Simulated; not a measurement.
## Single-point calculation of GaP

System: GaP (R-3m, 4 atoms in the cell).
Method: DFT, PBE, plane waves, PAW, no spin polarisation.

The structure derives from a Materials Project entry.

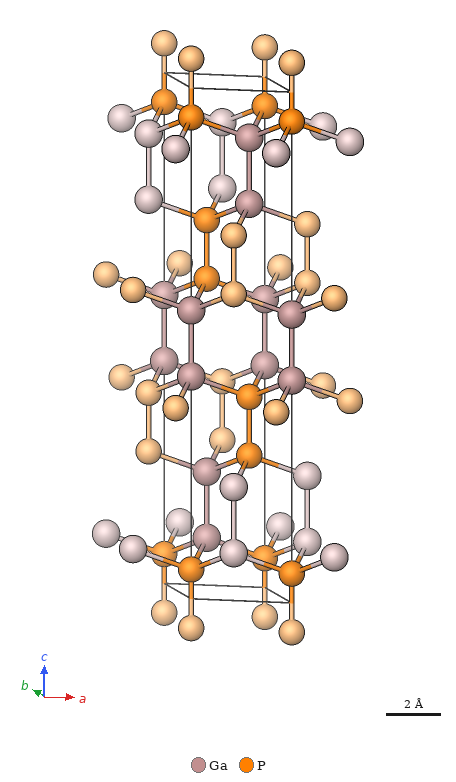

The structure as given in the input (ball-and-stick view of the cell 3 times as large as that of the calculation, set on its symmetry axes, seen slightly off an axis; neighbours outside the cell are drawn fainter).

**Summary**

| quantity | value |
| --- | --- |
| outcome | converged |
| space group (tolerance 0.01 Å) | R-3m (166) |
| electrons treated | 36 |
| free energy | −9078.1112 eV |
| Fermi energy | 7.185 eV |
| gap on the k-point mesh | 1.01 eV |
| pressure | −1.30 GPa |
| largest force (length of the vector) | 0.077 eV/Å |
| hardware | 1 thread of Arm Neoverse V1, 24 GiB of memory available, shared host |
| wall time | 1.1 s |
| peak memory | 0.29 GiB |

**Remarks**

Settings chosen away from the usual ones: kpoints.mp_grid.grid set to [3, 3, 3] (from [9, 9, 9]). These settings are looser than, or depart from, a standard set-up, so the numbers are not reference values for this system.

**The input**
```yaml
crystal:
  lattice:
    - [1.9625585321, 1.1330836968, 6.4916443063]
    - [-1.9625585321, 1.1330836968, 6.4916443063]
    - [0.0, -2.2661673936, 6.4916443063]
  atoms:
    - { symbol: Ga, position: [0.4354111205, 0.4354111205, 0.4354111205] }
    - { symbol: Ga, position: [0.5645888795, 0.5645888795, 0.5645888795] }
    - { symbol: P, position: [0.0573636564, 0.0573636564, 0.0573636564] }
    - { symbol: P, position: [0.9426363436, 0.9426363436, 0.9426363436] }
basis:
  ecutwfc: 420
kpoints:
  mp_grid: { grid: [3, 3, 3] }
hamiltonian:
  xc: pbe
scf:
  occupations: { method: gaussian, width: 0.02 }
output:
  forces: true
  eigenvalues: true
  stress: true
```

Launch command:
```bash
dft run input.yaml --threads 1 --pin off --max-ram 2560MiB --backend cpu --events-out ev --progress --plain --runs-dir out
```

**Log**
```
basis.fft_grid_basis auto: the FFT boxes are laid along the combinations [[1, 0, -1], [0, 1, -1], [0, 0, 1]] of the cell's own vectors, 3.925, 3.925 and 6.876 Å long. The dense box has 27×27×48 points. Along the cell's own vectors, as sized, it would have 48×48×48, 3.16 times as many. Of the 12 symmetry operations that the crystal satisfies within crystal.symmetry.tolerance (time reversal apart; of a slab, those that keep its plane) the dense box along the cell's own vectors carries 12, and the one as laid loses 8 of those. basis.fft_grid_basis: typed keeps the cell's own vectors: state it where this run's energies or levels are differenced outside the engine with another run's, or held beside a run that keeps those vectors.
Engine: dft, aarch64-unknown-linux-gnu
Pseudopotentials: kind: paw
Pseudopotential: Ga, paw, valence charge 13, recommended cutoff 420 eV (normal), Ga.paw
Pseudopotential: P, paw, valence charge 5, recommended cutoff 420 eV (normal), P.paw
Functional definition: PBE
  parameter kappa = 0.804
  parameter beta = 0.06672455060314922
  exchange = pbe_x(kappa = kappa, mu = beta*pi^2/3)
  correlation = pbe_c(beta = beta)
Crystal: 4 atoms, lattice volume = 86.614 Å³
Basis set: ecut = 420 eV, 1725 PW (Γ), FFT grids on a1−a3, a2−a3, a3, exchange–correlation on 54×54×96 points (8 copies of the dense FFT grid, shifted against one another)
Bands: 22, of which v1, the nominal top of the filled ones, is band 18 counted from 1 (17 counted from 0)
Symmetry: 12 space group operations
Space group: R-3m (ITA 166), of the structure as read, at distance tolerance 4.4e-5 Å
k-points: 6 of 27
Non-local potential: Ga, projectors of the file, l = 0: 2, l = 1: 2, l = 2: 3, l = 3: 1
Non-local potential: P, projectors of the file, l = 0: 2, l = 1: 2, l = 2: 2
PAW form: soft (Blöchl's): semilocal exchange-correlation on the pseudo side does not see the compensation charge
PAW one-centre angular grid: Ga, 590 points (default); XC on 64 Gauss nodes
PAW one-centre angular grid: P, 110 points (default); XC on 64 Gauss nodes
Initial density: superposition of atomic densities (neutral atoms: chi_scale 0, normalization atom), corrected by the library's trained network
Initial wavefunctions: pseudopotential atomic-orbital guess
Functional: x = pbe(κ = 0.804, μ = 0.2195149727645171), c = pbe(β = 0.06672455060314922)
SCF iter   1: F=—  HF=-9078.114643 eV  |F-HF|=—  |Δ(HF+E_count)|=         —  Δρ=2.88e-3  dr2=7.23e-3  ethr=1.77e-3  ⟨swp⟩=7.0  Hψ=690  notcnv=0
preconditioner: auto → Resta (q_TF=auto, 2.357 Å⁻¹)  ε∞=4.2  [insulator: Δε(μ)=1.027 eV  Ē_g=13.403 eV  σ=0.020 eV  W_gap=1.00  n_scr=22 (ndim 8)  ℏωp=23.9 eV  f_vac=0.019  D(μ)=0.00/eV (n_scr^D=0)  ε∞_Penn≈4.2]
SCF iter   2: F=—  HF=-9078.111456 eV  |F-HF|=—  |Δ(HF+E_count)|=   3.19e-3  Δρ=1.35e-3  dr2=1.81e-3  ethr=2.01e-5  ⟨swp⟩=2.2  Hψ=309  notcnv=0
SCF iter   3: F=—  HF=-9078.111479 eV  |F-HF|=—  |Δ(HF+E_count)|=   2.27e-5  Δρ=8.41e-4  dr2=5.18e-4  ethr=5.03e-6  ⟨swp⟩=2.0  Hψ=264  notcnv=0
SCF iter   4: F=—  HF=-9078.111202 eV  |F-HF|=—  |Δ(HF+E_count)|=   2.77e-4  Δρ=2.25e-4  dr2=5.58e-5  ethr=1.44e-6  ⟨swp⟩=2.0  Hψ=246  notcnv=0
SCF iter   5: F=—  HF=-9078.111201 eV  |F-HF|=—  |Δ(HF+E_count)|=   5.96e-7  Δρ=8.83e-5  dr2=4.67e-6  ethr=1.55e-7  ⟨swp⟩=2.0  Hψ=240  notcnv=0
SCF iter   6: F=—  HF=-9078.111205 eV  |F-HF|=—  |Δ(HF+E_count)|=   3.77e-6  Δρ=1.85e-5  dr2=2.44e-7  ethr=1.30e-8  ⟨swp⟩=2.0  Hψ=236  notcnv=0
SCF iter   7: F=-9078.111205 eV  HF=-9078.111205 eV  |F-HF|=4.17e-10  |Δ(HF+E_count)|=   4.27e-7  Δρ=4.09e-6  dr2=1.17e-8  ethr=2.78e-10  ⟨swp⟩=8.0  Hψ=633  notcnv=0
SCF 1 converged in 7 iterations: F = -9078.111205 eV  dr2 = 1.17e-8
  greatest PAW one-centre occupation: 0.994 electrons in one spin orbital (limit 2), on the Ga atom at site 1 (counted from 0), in its partial waves of l = 2
```

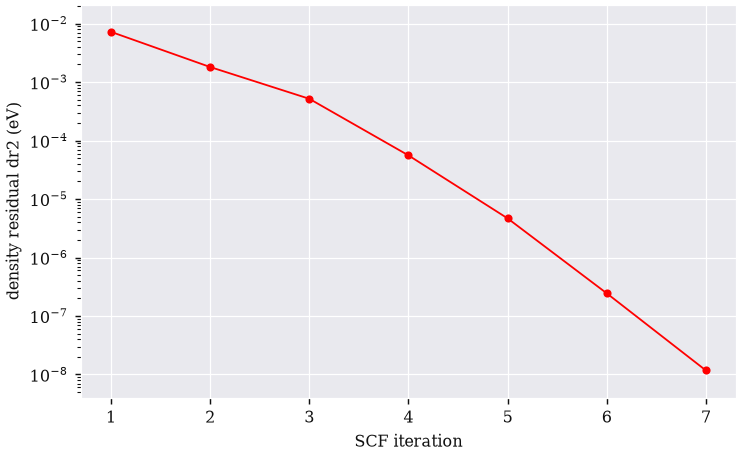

Convergence of the self-consistent field: density residual dr2 against the SCF iteration. The residual falls at every step.

```
SCF converged after 7 iterations
Free energy (F): -9078.111205 eV
Harris-Foulkes:  -9078.111205 eV  (|F-HF|=4.17e-10)
Internal energy: -9078.111205 eV  (E = F + TS)
E sigma→0 (E₀):  -9078.111205 eV
Fermi energy:    7.185211 eV
--- Per-component energies (eV) ---
  E_band       = -136.085084
  E_kinetic    = 370.841261
  E_local      = -4558.287588  (includes V_loc(G=0)·N_el)
  E_nonlocal   = 916.069885
  E_hartree    = 2104.313357
  E_xc         = -260.232132
  E_vxc        = -236.225682  (∫ρ·V_xc dr)
  E_paw        = -5116.044135  (= ΣΔE_a)
  E_vpaw       = -837.116290  (= ΣTr[D̂ρ^β])
  E_aug_tail   = -0.000229  (compensation charges beyond the density's cutoff)
  E_ewald      = -2534.771624
  E_smearing   = -0.000000  (= −TS)
  E_closure    = 0.000000  (closes the sum)
  Σ components = -9078.111205   (vs F -9078.111205, Δ=0.00e0)
--- Forces (eV/Å), atoms counted from 1 ---
  atom   1  Ga     0.00000000    -0.00000000    -0.02490655
  atom   2  Ga     0.00000000     0.00000000     0.02490655
  atom   3  P      0.00000000     0.00000000    -0.07749238
  atom   4  P      0.00000000    -0.00000000     0.07749238
  max |Σ_I F_I| component: 2.78e-17 eV/Å
--- Stress (GPa, compression-positive) ---
       -0.365643       0.000000      -0.000000
        0.000000      -0.365643      -0.000000
        0.000000      -0.000000      -3.158328
  P = ⅓ Tr σ = -1.2965 GPa (-12.965 kbar)
--- Band table (eV; the first three rows and the last of 6) ---
  k-point 0: bands = ["-8.1013", "-7.9772", "-7.9772", "-7.9588", "-7.9588", "-7.9155", "-7.9155", "-7.8069", "-7.8069", "-7.7907", "-6.2257", "-3.6134", "-0.3493", "4.9417", "4.9417", "6.3768", "6.6785", "6.6785", "7.7530", "7.9119", "9.3844", "10.2790"]
  k-point 1: bands = ["-8.0861", "-8.0462", "-7.9918", "-7.9735", "-7.9296", "-7.9292", "-7.8931", "-7.8234", "-7.8108", "-7.7417", "-5.3399", "-2.7436", "-0.1647", "2.2476", "2.3713", "4.1466", "4.8210", "5.3049", "8.5359", "9.3119", "9.8639", "11.4196"]
  k-point 2: bands = ["-8.0862", "-8.0268", "-8.0064", "-7.9770", "-7.9293", "-7.9285", "-7.8933", "-7.8322", "-7.8076", "-7.7419", "-5.3002", "-2.8560", "0.0438", "1.5011", "2.8582", "3.9404", "5.7260", "5.8242", "7.9334", "8.4512", "9.7780", "10.7029"]
  k-point 5: bands = ["-8.0828", "-8.0382", "-7.9980", "-7.9750", "-7.9301", "-7.9297", "-7.8933", "-7.8317", "-7.8085", "-7.7420", "-5.2226", "-3.1648", "0.6461", "1.4872", "2.8228", "4.0339", "4.9840", "5.5160", "7.8925", "8.8678", "9.7585", "11.0504"]
```
